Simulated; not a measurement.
**C$_{2}$H$_{4}$BCl$_{2}$N: single-point calculation**

System: C$_{2}$H$_{4}$BCl$_{2}$N, SMILES CB(Cl)N=CCl.
Method: RKS r2SCANh-d3bjatm/def2-TZVP.

The geometry comes from this level: PBE0-D4/def2-TZVP.

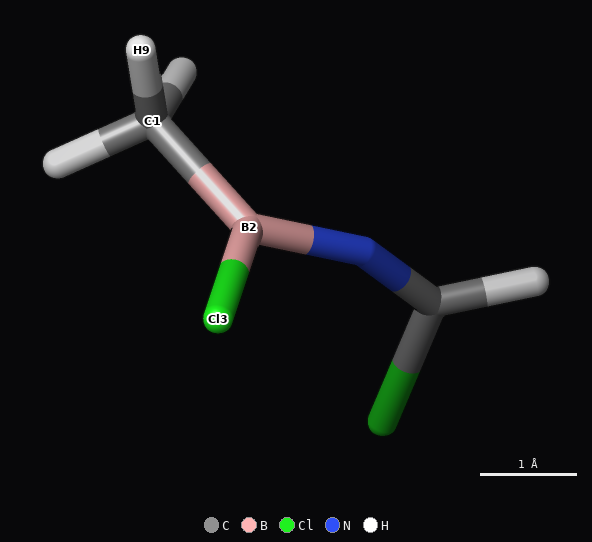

The structure (stick view, seen at a tilt; atoms are numbered from 1 in the order of the input). Bond lengths as drawn: B–C 1.56 Å, B–Cl 1.77 Å, B–N 1.39 Å, C–Cl 1.75 Å, C–H 1.09 Å and C–N 1.23 Å.

## Input
```yaml
crystal:
  periodic: [false, false, false]
  atoms:
    - {symbol: C, position_ang: [0.239126, -1.626315, 0.037867]}
    - {symbol: B, position_ang: [0.553746, -0.184352, -0.468520]}
    - {symbol: Cl, position_ang: [1.477283, 0.053936, -1.963594]}
    - {symbol: N, position_ang: [0.199869, 0.956784, 0.237178]}
    - {symbol: C, position_ang: [-0.523584, 1.891627, 0.560253]}
    - {symbol: Cl, position_ang: [-2.092079, 2.217941, -0.150640]}
    - {symbol: H, position_ang: [-0.319535, -2.169875, -0.730032]}
    - {symbol: H, position_ang: [-0.335678, -1.638347, 0.964578]}
    - {symbol: H, position_ang: [1.167941, -2.183161, 0.193071]}
    - {symbol: H, position_ang: [-0.284090, 2.630563, 1.322739]}
basis:
  gaussian: {orbitals: def2-TZVP}
hamiltonian: {xc: {name: r2SCANh}, dispersion: d3bjatm}
```

Run on 4 threads of Arm Neoverse V1, 23 GiB of memory available, shared host.

Launch command:
```bash
dft run in.yaml --threads 4 --pin off --events-out ev --progress --plain --max-ram 10444MiB
```

## Log
```
Functional definition: r2SCANh
  name "r2SCANh"
  cite "Bursch, Neugebauer, Ehlert & Grimme, J. Chem. Phys. 156, 134105 (2022) doi:10.1063/5.0086040"
  cite "Furness, Kaplan, Ning, Perdew & Sun, J. Phys. Chem. Lett. 11, 8208 (2020) doi:10.1021/acs.jpclett.0c02405"
  cite "Furness, Kaplan, Ning, Perdew & Sun, J. Phys. Chem. Lett. 11, 9248 (2020) doi:10.1021/acs.jpclett.0c03077"
  parent r2scan
  parameter a = 0.1
  parameter k0 = 0.174
  parameter k1 = 0.065
  parameter a1 = 4.9479
  exchange = (1 - a)*r2scan_x(k0 = k0, k1 = k1, a1 = a1) + a*exact_x
  correlation = r2scan_c
1372 factors; their error is unknown
mean field evaluation 1: about -29337.7130 eV, gradient 7.7e1 eV
mean field evaluation 2: about -29305.8866 eV, gradient 1.3e2 eV
mean field evaluation 4: about -29350.3386 eV, gradient 1.2e1 eV
mean field evaluation 8: about -29350.6329 eV, gradient 7.9e-2 eV
mean field evaluation 16: about -29350.6527 eV, gradient 1.2e-4 eV
mean field -29350.65266197 eV, -1078.6165907403 hartree, gradient 2.3e-5 eV, S^2 0.000000; 0 other end points of the search recorded, 0 dependent functions left out
reference -29350.65267300 eV, -1078.6165911458 hartree; 31, 31 occupied and 191, 191 virtual orbitals, 1372 factors
Total energy: -29350.73040490 eV, -1078.6194477404 hartree
```

## Key numbers

| quantity | value |
| --- | --- |
| outcome | converged |
| total energy | −29350.7304 eV |
| mean-field energy | −29350.6527 eV |
| dispersion energy | −0.0777 eV |
| SCF solution under orbital rotations | stable |
| wall time | 4.4 s (CPU time 16 s) |
| peak memory | 0.48 GiB |
